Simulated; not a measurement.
**CHBBrNO: single points with varied inputs**

How do the results and run time of CHBBrNO respond when the settings are drawn wide?

Program: an electronic-structure code, Gaussian basis. Level of theory: the settings change from run to run. These are calculated values, not measurements.

**1. The molecule**

An earlier PBE0-D4 in a triple-zeta def2 set relaxation fixed the geometry.

SMILES `N=C1OB1Br`, 6 atoms, charge 0, spin multiplicity 1.

Atoms are counted from 1 here; the program's logs count them from 0.

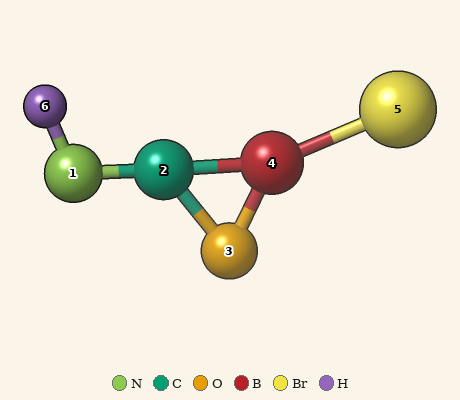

The structure; nitrogen green, carbon teal, oxygen amber, boron red, bromine yellow, hydrogen purple; atoms are numbered from 1 in the order of the file.

**2. CAM-B3LYP/6-31G***

Options: D3(BJ) with three-body dispersion, the search for lower states set to light.

File in.yaml:

```yaml
crystal:
  periodic: [false, false, false]
  atoms:
    - {symbol: N, position_ang: [-0.665334, -0.597659, 1.432670]}
    - {symbol: C, position_ang: [-0.131257, -0.214574, 0.387771]}
    - {symbol: O, position_ang: [1.055659, -0.778730, -0.245553]}
    - {symbol: B, position_ang: [0.487907, 0.269878, -0.871715]}
    - {symbol: Br, position_ang: [0.776002, 1.290723, -2.406780]}
    - {symbol: H, position_ang: [-1.480877, -0.033637, 1.657407]}
basis:
  gaussian: {orbitals: "6-31G*"}
hamiltonian: {xc: {name: CAM-B3LYP}, dispersion: d3bjatm}
scf: {lower_state_search: light}
output: {forces: true}
```

Launch:

```bash
$ dft run in.yaml --threads 2 --pin off --events-out ev --progress --plain --max-ram 4352MiB
```

Output (excerpt; [...] marks lines left out):

```text
Functional definition: CAM-B3LYP
  name "CAM-B3LYP"
  cite "Yanai, Tew & Handy, Chem. Phys. Lett. 393, 51 (2004) doi:10.1016/j.cplett.2004.06.011"
  cite "Iikura, Tsuneda, Yanai & Hirao, J. Chem. Phys. 115, 3540 (2001) doi:10.1063/1.1383587"
  cite "Becke, Phys. Rev. A 38, 3098 (1988) doi:10.1103/PhysRevA.38.3098"
  cite "Lee, Yang & Parr, Phys. Rev. B 37, 785 (1988) doi:10.1103/PhysRevB.37.785"
  cite "Vosko, Wilk & Nusair, Can. J. Phys. 58, 1200 (1980) doi:10.1139/p80-159"
[...]
  # Exact exchange under (alpha + beta erf(omega r))/r, Becke's under what is left of 1/r.
[...]
911 factors; integrals over basis functions are off by at most 7.8e-4 eV
236 factors; integrals over basis functions are off by at most 1.2e-5 eV
[...]
mean field -75305.62561840 eV, -2767.4306974897 hartree, gradient 7.0e-5 eV, S^2 0.000000; 0 other end points of the search recorded, 0 dependent functions left out
[...]
reference -75305.62571591 eV, -2767.4307010734 hartree; 31, 31 occupied and 66, 66 virtual orbitals, 911 factors
Total energy: -75305.72682447 eV, -2767.4344167441 hartree
Atom 0 at    -0.665334    -0.597659     1.432670 Å, force    -0.090328    -0.162362     0.293155 eV/Å
Atom 1 at    -0.131257    -0.214574     0.387771 Å, force     0.066907     0.124686    -0.222360 eV/Å
Atom 2 at     1.055659    -0.778730    -0.245553 Å, force     0.065439     0.045159    -0.125923 eV/Å
Atom 3 at     0.487907     0.269878    -0.871715 Å, force     0.035023    -0.182732     0.179435 eV/Å
Atom 4 at     0.776002     1.290723    -2.406780 Å, force     0.026803     0.108804    -0.159303 eV/Å
Atom 5 at    -1.480877    -0.033637     1.657407 Å, force    -0.103844     0.066445     0.034996 eV/Å
Dipole moment:    -0.261703     0.406730    -0.197207 e Å
```

It took 2.8 s on 2 threads of Arm Neoverse V1, shared host.

Largest force 0.347 eV/Å, dipole 2.51 D.

**3. wB97X/aug-pcseg-2**

This run has coordinates scaled by 1.25, density fitting with cc-pVTZ-jkfit, finite nuclei, the search for lower states set to off.

File in.yaml:

```yaml
crystal:
  periodic: [false, false, false]
  atoms:
    - {symbol: N, position_ang: [-0.831667, -0.747073, 1.790838]}
    - {symbol: C, position_ang: [-0.164071, -0.268217, 0.484714]}
    - {symbol: O, position_ang: [1.319573, -0.973413, -0.306941]}
    - {symbol: B, position_ang: [0.609883, 0.337347, -1.089643]}
    - {symbol: Br, position_ang: [0.970002, 1.613404, -3.008475]}
    - {symbol: H, position_ang: [-1.851096, -0.042046, 2.071759]}
basis:
  gaussian: {orbitals: aug-pcseg-2, fitting: {mean_field: cc-pVTZ-jkfit}, nuclear_model: gaussian}
hamiltonian: {xc: {name: wB97X}}
scf: {lower_state_search: off}
output: {forces: true}
```

Same command.

Output (excerpt; [...] marks lines left out):

```text
Functional definition: wB97X
  name "wB97X"
  cite "Chai & Head-Gordon, J. Chem. Phys. 128, 084106 (2008) doi:10.1063/1.2834918"
  cite "Becke, J. Chem. Phys. 107, 8554 (1997) doi:10.1063/1.475007"
[...]
  # The coefficients of nought are those of the uniform gas.
[...]
      + exact_x_lr(omega)
[...]
      + integral(e_c_pw_opposite_spin*poly(b97_u_opposite, 1, cos1, cos2, cos3, cos4))
[...]
553 factors; integrals over basis functions are off by at most 8.0e-1 eV
553 factors; integrals over basis functions are off by at most 2.0e-2 eV
[...]
mean field -75307.10802064 eV, -2767.4851747672 hartree, gradient 9.6e-6 eV, S^2 0.000000; 0 other end points of the search recorded, 0 dependent functions left out
[...]
reference -75307.10795885 eV, -2767.4851724966 hartree; 31, 31 occupied and 235, 235 virtual orbitals, 553 factors
Total energy: -75307.10795885 eV, -2767.4851724966 hartree
Atom 0 at    -0.831667    -0.747073     1.790838 Å, force     1.139860     4.826193    -7.012618 eV/Å
Atom 1 at    -0.164071    -0.268217     0.484714 Å, force    -0.688639    -1.969018     3.107219 eV/Å
Atom 2 at     1.319573    -0.973413    -0.306941 Å, force    -5.423245     6.070190    -1.272991 eV/Å
Atom 3 at     0.609883     0.337347    -1.089643 Å, force     1.444540    -4.348288     3.597829 eV/Å
Atom 4 at     0.970002     1.613404    -3.008475 Å, force    -0.695922    -2.248969     3.449224 eV/Å
Atom 5 at    -1.851096    -0.042046     2.071759 Å, force     4.223406    -2.330108    -1.868663 eV/Å
Dipole moment:    -0.385475     0.509258    -0.183298 e Å
Checks for a lower state left out: stability, starts, cluster_reference, orbital_swaps, neighbouring_geometries, increment
```

Wall time 10 s (2 threads of Arm Neoverse V1, shared host); peak memory 0.64 GiB.

Largest force 8.589 eV/Å, dipole 3.19 D.

**4. rPW86-PBE/def2-SVPD**

Set apart from the defaults: finite nuclei, D3(BJ) with three-body dispersion, relativity set to scalar.

File in.yaml:

```yaml
crystal:
  periodic: [false, false, false]
  atoms:
    - {symbol: N, position_ang: [-0.665334, -0.597659, 1.432670]}
    - {symbol: C, position_ang: [-0.131257, -0.214574, 0.387771]}
    - {symbol: O, position_ang: [1.055659, -0.778730, -0.245553]}
    - {symbol: B, position_ang: [0.487907, 0.269878, -0.871715]}
    - {symbol: Br, position_ang: [0.776002, 1.290723, -2.406780]}
    - {symbol: H, position_ang: [-1.480877, -0.033637, 1.657407]}
basis:
  gaussian: {orbitals: def2-SVPD, nuclear_model: gaussian}
hamiltonian: {xc: {name: rPW86-PBE}, dispersion: d3bjatm, pseudopotentials: {relativity: scalar}}
output: {forces: true}
```

Launched as before.

Output (excerpt; [...] marks lines left out):

```text
Functional definition: rPW86-PBE
  name "rPW86-PBE"
  cite "Murray, Lee & Langreth, J. Chem. Theory Comput. 5, 2754 (2009) doi:10.1021/ct900365q"
  cite "Perdew, Burke & Ernzerhof, Phys. Rev. Lett. 77, 3865 (1996) doi:10.1103/PhysRevLett.77.3865"
  parent pbe
[...]
1191 factors; their error is unknown
[...]
mean field -76008.51387818 eV, -2793.2613646020 hartree, gradient 2.7e-5 eV, S^2 0.000000; 0 other end points of the search recorded, 0 dependent functions left out
[...]
reference -76008.51399844 eV, -2793.2613690213 hartree; 31, 31 occupied and 101, 101 virtual orbitals, 1191 factors
Total energy: -76008.63540841 eV, -2793.2658307554 hartree
Relativity: scalar
Atom 0 at    -0.665334    -0.597659     1.432670 Å, force    -0.318268    -0.542236     0.997259 eV/Å
Atom 1 at    -0.131257    -0.214574     0.387771 Å, force    -0.225300     0.581893    -0.446225 eV/Å
Atom 2 at     1.055659    -0.778730    -0.245553 Å, force     1.112062    -0.970579    -0.066057 eV/Å
Atom 3 at     0.487907     0.269878    -0.871715 Å, force    -0.267435     0.513095    -0.317831 eV/Å
Atom 4 at     0.776002     1.290723    -2.406780 Å, force     0.082997     0.234416    -0.371021 eV/Å
Atom 5 at    -1.480877    -0.033637     1.657407 Å, force    -0.384056     0.183411     0.203874 eV/Å
Dipole moment:    -0.215598     0.401139    -0.241284 e Å
```

Run time: 6 s. Hardware: 2 threads of Arm Neoverse V1, shared host.

Largest force 1.478 eV/Å, dipole 2.48 D.

**5. LC-wPBE/6-31G**

This run has high accuracy.

in.yaml: that of step 4 with these lines changed.

```diff
@@ -10,4 +10,5 @@
 basis:
-  gaussian: {orbitals: def2-SVPD, nuclear_model: gaussian}
-hamiltonian: {xc: {name: rPW86-PBE}, dispersion: d3bjatm, pseudopotentials: {relativity: scalar}}
+  gaussian: {orbitals: 6-31G}
+hamiltonian: {xc: {name: LC-wPBE}}
+accuracy: high
 output: {forces: true}
```

The command is unchanged.

Output (excerpt; [...] marks lines left out):

```text
Functional definition: LC-wPBE
  name "LC-wPBE"
  cite "Vydrov & Scuseria, J. Chem. Phys. 125, 234109 (2006) doi:10.1063/1.2409292"
  cite "Heyd & Scuseria, J. Chem. Phys. 120, 7274 (2004) doi:10.1063/1.1668634"
  cite "Ernzerhof & Perdew, J. Chem. Phys. 109, 3313 (1998) doi:10.1063/1.476928"
  cite "Perdew, Burke & Ernzerhof, Phys. Rev. Lett. 77, 3865 (1996) doi:10.1103/PhysRevLett.77.3865"
  parent pbe
[...]
1374 factors; integrals over basis functions are off by at most 4.4e-9 eV
398 factors; integrals over basis functions are off by at most 2.1e-9 eV
[...]
mean field -75286.58757952 eV, -2766.7310624653 hartree, gradient 4.3e-8 eV, S^2 0.000000; 0 other end points of the search recorded, 0 dependent functions left out
[...]
reference -75286.58757952 eV, -2766.7310624653 hartree; 31, 31 occupied and 36, 36 virtual orbitals, 1374 factors
Total energy: -75286.58757952 eV, -2766.7310624653 hartree
Atom 0 at    -0.665334    -0.597659     1.432670 Å, force    -0.558295     0.191744     0.385765 eV/Å
Atom 1 at    -0.131257    -0.214574     0.387771 Å, force    -0.153706     0.118445     0.027899 eV/Å
Atom 2 at     1.055659    -0.778730    -0.245553 Å, force     1.329444    -1.238526     0.014357 eV/Å
Atom 3 at     0.487907     0.269878    -0.871715 Å, force    -0.333108     0.864311    -0.664571 eV/Å
Atom 4 at     0.776002     1.290723    -2.406780 Å, force     0.001688     0.167031    -0.201130 eV/Å
Atom 5 at    -1.480877    -0.033637     1.657407 Å, force    -0.286022    -0.103005     0.437681 eV/Å
Dipole moment:    -0.366164     0.469943    -0.157646 e Å
```

Run time: 4.3 s. Hardware: 2 threads of Arm Neoverse V1, shared host.

Largest force 1.817 eV/Å, dipole 2.96 D.

**6. LC-wPBE/x2c-TZVPPall**

Set apart from the defaults: coordinates scaled by 1.25, a point charge of 0.50 e beside it, high accuracy, the search for lower states set to off.

File in.yaml:

```yaml
crystal:
  periodic: [false, false, false]
  atoms:
    - {symbol: N, position_ang: [-0.831667, -0.747073, 1.790838]}
    - {symbol: C, position_ang: [-0.164071, -0.268217, 0.484714]}
    - {symbol: O, position_ang: [1.319573, -0.973413, -0.306941]}
    - {symbol: B, position_ang: [0.609883, 0.337347, -1.089643]}
    - {symbol: Br, position_ang: [0.970002, 1.613404, -3.008475]}
    - {symbol: H, position_ang: [-1.851096, -0.042046, 2.071759]}
basis:
  gaussian: {orbitals: x2c-TZVPPall, point_charges: [{charge: 0.50, position_ang: [4.881, 0.860, -0.139]}]}
hamiltonian: {xc: {name: LC-wPBE}}
accuracy: high
scf: {lower_state_search: off}
output: {forces: true}
```

The command is unchanged.

Output (excerpt; [...] marks lines left out):

```text
Functional definition: LC-wPBE
  name "LC-wPBE"
  cite "Vydrov & Scuseria, J. Chem. Phys. 125, 234109 (2006) doi:10.1063/1.2409292"
  cite "Heyd & Scuseria, J. Chem. Phys. 120, 7274 (2004) doi:10.1063/1.1668634"
  cite "Ernzerhof & Perdew, J. Chem. Phys. 109, 3313 (1998) doi:10.1063/1.476928"
  cite "Perdew, Burke & Ernzerhof, Phys. Rev. Lett. 77, 3865 (1996) doi:10.1103/PhysRevLett.77.3865"
  parent pbe
[...]
3016 factors; integrals over basis functions are off by at most 5.1e-8 eV
659 factors; integrals over basis functions are off by at most 2.5e-9 eV
[...]
mean field -76171.30942106 eV, -2799.2439904560 hartree, gradient 3.4e-8 eV, S^2 0.000000; 0 other end points of the search recorded, 0 dependent functions left out
[...]
reference -76171.30942106 eV, -2799.2439904560 hartree; 31, 31 occupied and 155, 155 virtual orbitals, 3016 factors
Total energy: -76171.30942106 eV, -2799.2439904560 hartree
Relativity: scalar
Atom 0 at    -0.831667    -0.747073     1.790838 Å, force     1.355936     5.068884    -7.491363 eV/Å
Atom 1 at    -0.164071    -0.268217     0.484714 Å, force    -0.831820    -2.100276     3.419974 eV/Å
Atom 2 at     1.319573    -0.973413    -0.306941 Å, force    -5.395960     6.319804    -1.336642 eV/Å
Atom 3 at     0.609883     0.337347    -1.089643 Å, force     1.310135    -4.482338     3.629831 eV/Å
Atom 4 at     0.970002     1.613404    -3.008475 Å, force    -0.684783    -2.365759     3.653886 eV/Å
Atom 5 at    -1.851096    -0.042046     2.071759 Å, force     4.275040    -2.386585    -1.881505 eV/Å
Dipole moment:    -0.563778     0.519935    -0.166353 e Å
Checks for a lower state left out: stability, starts, cluster_reference, orbital_swaps, neighbouring_geometries, increment
```

It took 14 s on 2 threads of Arm Neoverse V1, shared host; peak memory 0.66 GiB.

Largest force 9.146 eV/Å, dipole 3.77 D.

[end of part 1 of 2]
